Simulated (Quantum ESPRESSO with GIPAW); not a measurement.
## Solid-state NMR of Al2O3 by GIPAW

Aim: the magnetic shielding of every site in Al2O3.

Main program and level: Quantum ESPRESSO with GIPAW 8.0dev (patched build); DFT, PBEsol, plane-wave PAW (pslibrary 1.0.0 recipes), scalar-relativistic, GIPAW; a patched development version of the program.

## (1) The starting structure

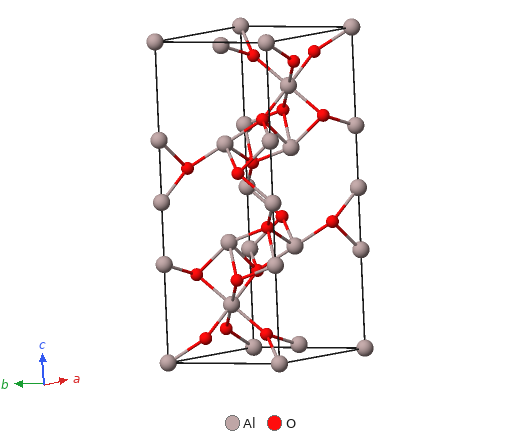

The cell as given, from a free direction (aluminium light grey, oxygen red). This picture shows the conventional cell, with its axes. Bonds to atoms that aren't drawn are left out. Some periodic images of atoms are drawn too.

The cell is a computed entry of the Materials Project; it need not be the form that is stable at ambient conditions.

This structure had its atoms relaxed beforehand (DFT, PBEsol, plane-wave PAW (pslibrary 1.0.0 recipes), Quantum ESPRESSO with GIPAW), starting from the database entry, since shieldings follow bond lengths closely.

## (2) Self-consistent run

First the ground state. The response equations take the occupied wavefunctions as exact, so conv_thr is set much tighter than for an energy. No empty states are asked for: the response is solved without them. The mesh has a spacing of 0.40 Å⁻¹ at most. The PAW files were made with ld1.x from the pslibrary 1.0.0 recipes, with GIPAW reconstruction switched on.

Input file scf.in:

```
&control
  calculation = 'scf'
  prefix = 'x'
  outdir = './tmp/'
  pseudo_dir = './'
/
&system
  ibrav = 0
  nat = 10
  ntyp = 2
  ecutwfc = 55
  ecutrho = 330
  nbnd = 24
/
&electrons
  conv_thr = 1.0d-10
  mixing_beta = 0.7
  electron_maxstep = 100
/
ATOMIC_SPECIES
  Al 26.982 Al.pbesol-n-kjpaw_psl.1.0.0-gipaw.UPF
  O 15.999 O.pbesol-n-kjpaw_psl.1.0.0-gipaw.UPF
CELL_PARAMETERS angstrom
  2.39880001 1.38494783 4.46270870
  -2.39880001 1.38494783 4.46270870
  0.00000000 -2.76989567 4.46270870
ATOMIC_POSITIONS crystal
  Al 0.69342130 0.69342130 0.69342130
  Al 0.30657870 0.30657870 0.30657870
  Al 0.50000000 0.50000000 0.50000000
  Al 0.00000000 -0.00000000 0.00000000
  O 0.10864119 0.39551865 0.72161149
  O 0.27838851 0.89135881 0.60448135
  O 0.60448135 0.27838851 0.89135881
  O 0.39551865 0.72161149 0.10864119
  O 0.72161149 0.10864119 0.39551865
  O 0.89135881 0.60448135 0.27838851
K_POINTS automatic
  4 4 4 0 0 0
```

Launch:

```
$ mpirun -np 4 pw.x -nk 4 -in scf.in > scf.out
```

Log:

```text
using ibrav=0 with symmetry is DISCOURAGED, use correct ibrav instead

     bravais-lattice index     =            0
     lattice parameter (alat)  =       9.9257  a.u.
     unit-cell volume          =     600.3076 (a.u.)^3
     number of atoms/cell      =           10
     number of atomic types    =            2
     number of electrons       =        48.00
     number of Kohn-Sham states=           24
     kinetic-energy cutoff     =      55.0000  Ry
     charge density cutoff     =     330.0000  Ry
     scf convergence threshold =      1.0E-10
     mixing beta               =       0.7000
     number of iterations used =            8  plain     mixing
     Exchange-correlation= SLA-PW-PSX-PSC
                           (   1   4  10   8   0   0   0)
[...]
Al                3.00    26.98200     Al( 1.00)
     O                 6.00    15.99900     O ( 1.00)

      6 Sym. Ops., with inversion, found
[...]
number of k points=    14
[...]
Dense  grid:    60787 G-vectors     FFT dimensions: (  60,  60,  60)

     Smooth grid:    33243 G-vectors     FFT dimensions: (  48,  48,  48)

     Check: negative core charge=   -0.000002

     Initial potential from superposition of free atoms

     starting charge      47.9912, renormalised to      48.0000
     Starting wfcs are   40 randomized atomic wfcs

     Self-consistent Calculation

     iteration #  1     ecut=    55.00 Ry     beta= 0.70
     Davidson diagonalization with overlap
     ethr =  1.00E-02,  avg # of iterations =  1.0

     total energy              =    -400.77560420 Ry
     estimated scf accuracy    <       2.36917217 Ry

     iteration #  2     ecut=    55.00 Ry     beta= 0.70
     Davidson diagonalization with overlap
     ethr =  4.94E-03,  avg # of iterations =  4.0

     total energy              =    -402.27021679 Ry
     estimated scf accuracy    <       0.65559067 Ry

     iteration #  3     ecut=    55.00 Ry     beta= 0.70
     Davidson diagonalization with overlap
     ethr =  1.37E-03,  avg # of iterations =  3.1

     total energy              =    -402.23950728 Ry
     estimated scf accuracy    <       0.24110202 Ry

[...]
c_bands:  1 eigenvalues not converged
     c_bands:  1 eigenvalues not converged
     c_bands: 1 eigenvalues not converged on the other pools
[...]
total energy              =    -402.37917947 Ry
[...]
iteration # 17     ecut=    55.00 Ry     beta= 0.70
     Davidson diagonalization with overlap
     ethr =  2.15E-10,  avg # of iterations =  3.9

     total energy              =    -402.37917949 Ry
     estimated scf accuracy    <          7.6E-09 Ry

     iteration # 18     ecut=    55.00 Ry     beta= 0.70
     Davidson diagonalization with overlap
     ethr =  1.59E-11,  avg # of iterations =  7.1

     End of self-consistent calculation
     [one-electron energies left out]

!    total energy              =    -402.37917950 Ry
     total all-electron energy =     -2840.263877 Ry
     estimated scf accuracy    <          2.4E-11 Ry

     The total energy is the sum of the following terms:
     one-electron contribution =     -45.54401128 Ry
     hartree contribution      =      58.12464897 Ry
     xc contribution           =     -56.00282847 Ry
     ewald contribution        =    -169.16601601 Ry
     one-center paw contrib.   =    -189.79097271 Ry

     convergence has been achieved in  18 iterations
[...]
JOB DONE.
```

Elapsed: 41 s, on 4 MPI ranks of Arm Neoverse V2, shared host; peak memory 0.63 GiB; 2.7 min of CPU time.

It converged in 18 cycles to an estimated accuracy of 2e-11 Ry, on 14 irreducible k-points.

## (3) GIPAW: job nmr

The job finds the current that a weak uniform field induces (applied as a long wave, q_gipaw) and the field that this current makes at each nucleus. On atoms with p or d valence electrons much of the paramagnetic part arises close to the nucleus, where the PAW partial waves rebuild the true states. pawproj makes the reconstruction use the PAW data sets' own projectors.

Input file nmr.in:

```
&inputgipaw
  job = 'nmr'
  prefix = 'x'
  tmp_dir = './tmp/'
  restart_mode = 'from_scratch'
  verbosity = 'low'
  q_gipaw = 0.01
  spline_ps = .true.
  conv_threshold = 1.0d-11
  use_nmr_macroscopic_shape = .false.
  pawproj(1) = .true.
  pawproj(2) = .true.
/
```

Launch:

```
$ mpirun -np 4 gipaw.x -in nmr.in > nmr.out
```

Log:

```text
[banner, memory and clock lines left out]
[a note of our patched build left out]

     Parallelizing q-star over 1 images

     IMPORTANT: XC functional enforced from input :
     Exchange-correlation= PBESOL
                           (   1   4  10   8   0   0   0)
     Any further DFT definition will be discarded
     Please, verify this is what you really want

     Check: negative core charge=   -0.000002
[...]
WARNING: some symmetry operations do not permute x, y and z, so the susceptibility and the shape term are
     wrong: all shieldings move alike (in wurtzite BN nosym gave 13 and 6 ppm more at 3 and 6 points an axis).
     Run pw.x with nosym, and raise the mesh until the susceptibility stays

     alpha_pv=     38.3467 eV

     spline_ps is .false., expect some extrapolation errors

     q-space interpolation up to    66.00 Rydberg

     GIPAW job: nmr
     NMR macroscopic correction: no
[...]
Computing the magnetic susceptibility     isolve=0    ethr=  0.1000E-10
     Starting from scratch
     k-point #    1 of    14      pool #  1    cpu time:       0.8
[...]
End of magnetic susceptibility calculation

     f-sum rule (1st term):
           -45.0937         -0.0002         -0.0000
             0.0002        -45.0937         -0.0000
             0.0000         -0.0000        -45.0785

     f-sum rule (2nd term):
            -0.9905          0.0002          0.0000
            -0.0002         -0.9905         -0.0000
            -0.0000         -0.0000         -1.0025

     f-sum rule (should be   -46.0766):
           -46.0842         -0.0000          0.0000
             0.0000        -46.0842         -0.0000
             0.0000         -0.0000        -46.0810

[... susceptibilities left out ...]
     Contributions to the NMR chemical shifts: -------------------------------

     Macroscopic shape contribution in ppm:                    0.00
             0.0000          0.0000          0.0000
             0.0000          0.0000          0.0000
             0.0000          0.0000          0.0000

     Core contribution in ppm:

     Atom  1  Al  pos: ( -0.000000 -0.000000  1.767487)  core sigma:         765.91
     Atom  2  Al  pos: (  0.000000 -0.000000  0.781450)  core sigma:         765.91
     Atom  3  Al  pos: (  0.000000 -0.000000  1.274468)  core sigma:         765.91
     Atom  4  Al  pos: (  0.000000  0.000000  0.000000)  core sigma:         765.91
     Atom  5  O   pos: ( -0.131018 -0.247610  1.041471)  core sigma:         270.50
     Atom  6  O   pos: ( -0.279945 -0.010340  1.507465)  core sigma:         270.50
     Atom  7  O   pos: (  0.148927 -0.237269  1.507465)  core sigma:         270.50
     Atom  8  O   pos: ( -0.148927  0.237269  1.041471)  core sigma:         270.50
     Atom  9  O   pos: (  0.279945  0.010340  1.041471)  core sigma:         270.50
     Atom 10  O   pos: (  0.131018  0.247610  1.507465)  core sigma:         270.50

     Bare contribution in ppm:

     Atom  1  Al  pos: ( -0.000000 -0.000000  1.767487)  bare sigma:         -20.22
[...]
Atom  2  Al  pos: (  0.000000 -0.000000  0.781450)  bare sigma:         -20.22
[...]
Atom  3  Al  pos: (  0.000000 -0.000000  1.274468)  bare sigma:         -19.77
[...]
Atom  4  Al  pos: (  0.000000  0.000000  0.000000)  bare sigma:         -20.21
[...]
Atom  5  O   pos: ( -0.131018 -0.247610  1.041471)  bare sigma:          42.52
[...]
Atom  6  O   pos: ( -0.279945 -0.010340  1.507465)  bare sigma:          42.52
[...]
Atom  7  O   pos: (  0.148927 -0.237269  1.507465)  bare sigma:          42.52
[...]
Atom  8  O   pos: ( -0.148927  0.237269  1.041471)  bare sigma:          42.52
[...]
Atom  9  O   pos: (  0.279945  0.010340  1.041471)  bare sigma:          42.52
[...]
Atom 10  O   pos: (  0.131018  0.247610  1.507465)  bare sigma:          42.52
[...]
Diamagnetic contribution in ppm:

     Atom  1  Al  pos: ( -0.000000 -0.000000  1.767487)  dia sigma:           2.31
[...]
Atom  2  Al  pos: (  0.000000 -0.000000  0.781450)  dia sigma:           2.31
[...]
Atom  3  Al  pos: (  0.000000 -0.000000  1.274468)  dia sigma:           2.12
[...]
Atom  4  Al  pos: (  0.000000  0.000000  0.000000)  dia sigma:           2.21
[...]
Atom  5  O   pos: ( -0.131018 -0.247610  1.041471)  dia sigma:          18.11
[...]
Atom  6  O   pos: ( -0.279945 -0.010340  1.507465)  dia sigma:          18.11
[...]
Atom  7  O   pos: (  0.148927 -0.237269  1.507465)  dia sigma:          18.11
[...]
Atom  8  O   pos: ( -0.148927  0.237269  1.041471)  dia sigma:          18.11
[...]
Atom  9  O   pos: (  0.279945  0.010340  1.041471)  dia sigma:          18.11
[...]
Atom 10  O   pos: (  0.131018  0.247610  1.507465)  dia sigma:          18.11
[...]
Paramagnetic contribution in ppm:

     Atom  1  Al  pos: ( -0.000000 -0.000000  1.767487)  para sigma:        -224.90
[...]
Atom  2  Al  pos: (  0.000000 -0.000000  0.781450)  para sigma:        -224.90
[...]
Atom  3  Al  pos: (  0.000000 -0.000000  1.274468)  para sigma:        -207.60
[...]
Atom  4  Al  pos: (  0.000000  0.000000  0.000000)  para sigma:        -212.37
[...]
Atom  5  O   pos: ( -0.131018 -0.247610  1.041471)  para sigma:          31.49
[...]
Atom  6  O   pos: ( -0.279945 -0.010340  1.507465)  para sigma:          31.49
[...]
Atom  7  O   pos: (  0.148927 -0.237269  1.507465)  para sigma:          31.49
[...]
Atom  8  O   pos: ( -0.148927  0.237269  1.041471)  para sigma:          31.49
[...]
Atom  9  O   pos: (  0.279945  0.010340  1.041471)  para sigma:          31.49
[...]
Atom 10  O   pos: (  0.131018  0.247610  1.507465)  para sigma:          31.49
[...]
Paramagnetic US occ-occ contribution in ppm:

     Atom  1  Al  pos: ( -0.000000 -0.000000  1.767487)  para_oo sigma:          -0.80
[...]
Atom  2  Al  pos: (  0.000000 -0.000000  0.781450)  para_oo sigma:          -0.80
[...]
Atom  3  Al  pos: (  0.000000 -0.000000  1.274468)  para_oo sigma:          -0.88
[...]
Atom  4  Al  pos: (  0.000000  0.000000  0.000000)  para_oo sigma:          -0.79
[...]
Atom  5  O   pos: ( -0.131018 -0.247610  1.041471)  para_oo sigma:          -0.75
[...]
Atom  6  O   pos: ( -0.279945 -0.010340  1.507465)  para_oo sigma:          -0.75
[...]
Atom  7  O   pos: (  0.148927 -0.237269  1.507465)  para_oo sigma:          -0.75
[...]
Atom  8  O   pos: ( -0.148927  0.237269  1.041471)  para_oo sigma:          -0.75
[...]
Atom  9  O   pos: (  0.279945  0.010340  1.041471)  para_oo sigma:          -0.75
[...]
Atom 10  O   pos: (  0.131018  0.247610  1.507465)  para_oo sigma:          -0.75
[...]
Paramagnetic US L_R Q_R contribution in ppm:

     Atom  1  Al  pos: ( -0.000000 -0.000000  1.767487)  para_lq sigma:           0.15
[...]
Atom  2  Al  pos: (  0.000000 -0.000000  0.781450)  para_lq sigma:           0.15
[...]
Atom  3  Al  pos: (  0.000000 -0.000000  1.274468)  para_lq sigma:           0.06
[...]
Atom  4  Al  pos: (  0.000000  0.000000  0.000000)  para_lq sigma:           0.08
[...]
Atom  5  O   pos: ( -0.131018 -0.247610  1.041471)  para_lq sigma:        -204.07
[...]
Atom  6  O   pos: ( -0.279945 -0.010340  1.507465)  para_lq sigma:        -204.07
[...]
Atom  7  O   pos: (  0.148927 -0.237269  1.507465)  para_lq sigma:        -204.07
[...]
Atom  8  O   pos: ( -0.148927  0.237269  1.041471)  para_lq sigma:        -204.07
[...]
Atom  9  O   pos: (  0.279945  0.010340  1.041471)  para_lq sigma:        -204.07
[...]
Atom 10  O   pos: (  0.131018  0.247610  1.507465)  para_lq sigma:        -204.07
[...]
Total NMR chemical shifts in ppm: ---------------------------------------
     (adopting the Simpson convention for anisotropy and asymmetry)-----------

     Atom  1  Al  pos: ( -0.000000 -0.000000  1.767487)  Total sigma:         522.45
           532.4495         -1.0477          0.0000
             1.0477        532.4495         -0.0000
             0.0000         -0.0000        502.4588

     Al      1    anisotropy:    -29.99    eta:    0.0000
[...]
Atom  2  Al  pos: (  0.000000 -0.000000  0.781450)  Total sigma:         522.45
[... its tensor is left out ...]
     Atom  3  Al  pos: (  0.000000 -0.000000  1.274468)  Total sigma:         539.84
           535.7343         -0.5965         -0.0000
             0.5965        535.7343         -0.0000
            -0.0000         -0.0000        548.0600

     Al      3    anisotropy:     12.33    eta:    0.0000
[...]
Atom  4  Al  pos: (  0.000000  0.000000  0.000000)  Total sigma:         534.82
           537.2236          2.2385          0.0000
            -2.2385        537.2236         -0.0000
             0.0000         -0.0000        530.0024

     Al      4    anisotropy:     -7.22    eta:    0.0000
[...]
Atom  5  O   pos: ( -0.131018 -0.247610  1.041471)  Total sigma:         157.80
           161.6864          6.4255          2.0825
             5.5775        155.3285         -2.3351
            -3.8435         -4.8281        156.3982

     O       5    anisotropy:     12.35    eta:    0.7823
[...]
Atom  6  O   pos: ( -0.279945 -0.010340  1.507465)  Total sigma:         157.80
[... its tensor is left out ...]
     Atom  7  O   pos: (  0.148927 -0.237269  1.507465)  Total sigma:         157.80
[... its tensor is left out ...]
     Atom  8  O   pos: ( -0.148927  0.237269  1.041471)  Total sigma:         157.80
[... its tensor is left out ...]
     Atom  9  O   pos: (  0.279945  0.010340  1.041471)  Total sigma:         157.80
[... its tensor is left out ...]
     Atom 10  O   pos: (  0.131018  0.247610  1.507465)  Total sigma:         157.80
[... its tensor is left out ...]
```

The job ended after 4 min (4 MPI ranks; peak memory 0.37 GiB; 16 min of CPU time).

The f-sum rule is met to 0.0076 of 46.1 (0.02 %). Converged shieldings require that this miss be small, but a small miss does not prove them. gipaw.x warns that with these symmetry operations the susceptibility and the shape term are unreliable; the other terms are not touched.

From the symmetric part of each tensor, with principal values σ11 ≤ σ22 ≤ σ33: σ_iso is their mean, the span is σ33 − σ11 and the skew 3(σ_iso − σ22)/span. (gipaw.x prints an anisotropy in another convention.)

| site | atom no. | atoms in cell | σ_iso (ppm) | span (ppm) | skew |
| --- | --- | --- | --- | --- | --- |
| Al(1) | 1 | 2 | 522.5 | 30.0 | -1.00 |
| Al(2) | 3 | 1 | 539.8 | 12.3 | 1.00 |
| Al(3) | 4 | 1 | 534.8 | 7.2 | -1.00 |
| O | 5 | 6 | 157.8 | 15.6 | 0.17 |

The macroscopic shape term is switched off. For a spherical sample the valence susceptibility of this run would add about 10 ppm to every site, a rough estimate, since the susceptibility converges slowly and lacks part of the PAW terms, above all in hexagonal and trigonal cells. Differences within the crystal don't depend on it, but shieldings of different compounds can't be compared to better than a few ppm without it.

An axis of order three or more runs through Al(1), Al(2) and Al(3), so two principal values coincide and the skew is ±1. In this run the largest span is that of Al(1) (site symmetry 3), with principal values 502.5, 532.4 and 532.4 ppm.

27Al and 17O also have a quadrupolar coupling here. It is not given: on PAW files the efg job of this gipaw.x leaves out the augmentation charge of neighbouring atoms and can miss by tens of per cent.

## (4) Sites, surroundings and shifts

Covalently bonded atoms count as neighbours within 1.18 times the sum of their radii. Otherwise a cation's neighbours lie within 1.2 times its shortest bond (1.3 for large cations, each anion's radius taken off where they differ), and an anion's are the cations that count it.

| site | atom no. | atoms in cell | surroundings | bonds (Å) | σ_iso (ppm) |
| --- | --- | --- | --- | --- | --- |
| Al(1) | 1 | 2 | AlO6 | 1.83 to 2.01 | 522.5 |
| Al(2) | 3 | 1 | AlO6 | 1.914 | 539.8 |
| Al(3) | 4 | 1 | AlO6 | 1.910 | 534.8 |
| O | 5 | 6 | bound to Al4 | 1.83 to 2.01 | 157.8 |

The 3 Al sites spread over 17.4 ppm in shielding, from Al(1) (least shielded) to Al(2).

## (5) Other settings and structures

Each row names what was changed: the structure as given shows what the relaxation did; another mesh tests the sampling of the zone; another functional shows how far the paramagnetic term hangs on the exchange-correlation form; another cutoff tests the basis.

Changes of σ_iso (ppm) against the run above (PBEsol, cutoffs 55 and 330 Ry, mesh 4×4×4, 19 min). Times are CPU times of pw.x and gipaw.x together, on 4 MPI ranks of Arm Neoverse V2, shared host; on a shared host they are rough.

| run | CPU time | f-sum miss | Al(1) | Al(2) | Al(3) | O |
| --- | --- | --- | --- | --- | --- | --- |
| structure as given | 18 min | 0.0072 | +0.2 | +0.1 | +0.2 | +0.8 |
| mesh 5×5×5 | 31 min | 0.0029 | +0.1 | +0.1 | +0.1 | +0.8 |
| PBE | 20 min | 0.0069 | +3.0 | +3.2 | +2.9 | +7.4 |
| cutoffs 45 and 330 Ry | 18 min | 0.0083 | +0.0 | +0.0 | +0.0 | -0.4 |

The largest move is +7.4 ppm, on O, from PBE.

## (6) Summary of results

```
27Al shielding without shape term : 522.5, 534.8, 539.8 ppm
17O shielding without shape term  : 157.8 ppm
```

What this shows: 27Al has 3 sites, in the ratio 2:1:1: Al(1) (AlO6) at a shielding of 522.5, Al(3) (AlO6) at a shielding of 534.8 and Al(2) (AlO6) at a shielding of 539.8 ppm, shape term left out. A shift needs a reference, δ = σ_ref − σ, fixed on measured compounds; for 27Al of this kind at this level too few were at hand, or they scattered too widely about a line, so none is given. Going to mesh 5×5×5 changes no isotropic shielding by more than 0.78 ppm, so the main run is converged in that respect. A higher cutoff was not carried through on these files. The largest change with the functional is 7.4 ppm in absolute shielding; part of that drops out once each functional has its own reference line. This build of gipaw.x prints that it is not audited and that its numbers are no references by themselves. It also reports spline_ps as false although the input sets it; why was not traced. pw.x warned of eigenvalues not converged in some cycles of 1 ground-state run, which then met the threshold.

[Banner, clock, file and message-heading lines were taken out of the pw.x and gipaw.x logs.]

[Logs are printed without paths, hosts, clocks, repeated set-up lines and the standing remarks that a program may print on its own settings, such as how far it seeks lower states.]

[Hosts, paths, dates, database ids (printed as entryN), source tags and the programs' standing remarks are cut or masked in the printed files.]

[Where no reference line passes its bar on scatter, no shift is given, so a measured shift of this compound may stand uncompared.]
